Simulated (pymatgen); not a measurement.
# Fe₂S₃ with part of its S replaced by Te

Fe₂S₃ in the trigonal space group R3̄c, a = 5.735 Å and c = 14.826 Å (computed by DFT). Kinematic patterns for neutrons of 1.225 Å, with 50 % of the S atoms replaced at random by Te. Each pattern is scaled to its strongest line.

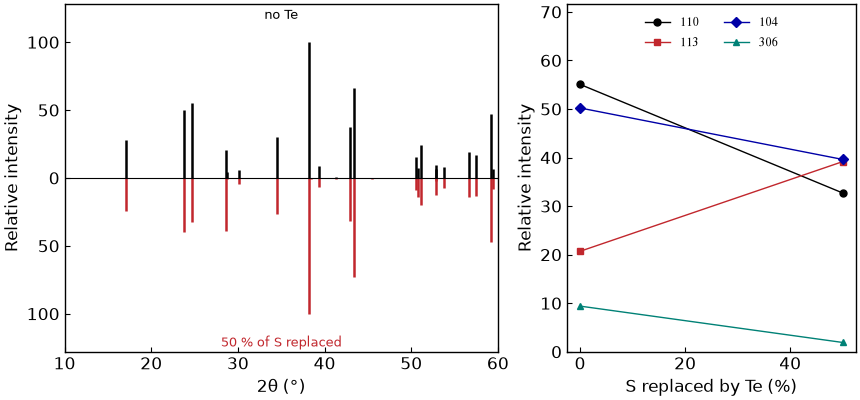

(110) at 24.67° changes most, from 55 % of the strongest line to 33 %. The cell was kept fixed, so the lines stay where they are; in a real solid solution the lattice constants would change too and shift them. The structure is taken as given: this run doesn't tell whether it is the form that the compound takes at room conditions.

What the underlying runs cost (pymatgen, neutron powder pattern, Fe2S3): 2 runs, 1.5 s each, on 1 thread of Arm Neoverse V1, shared host.
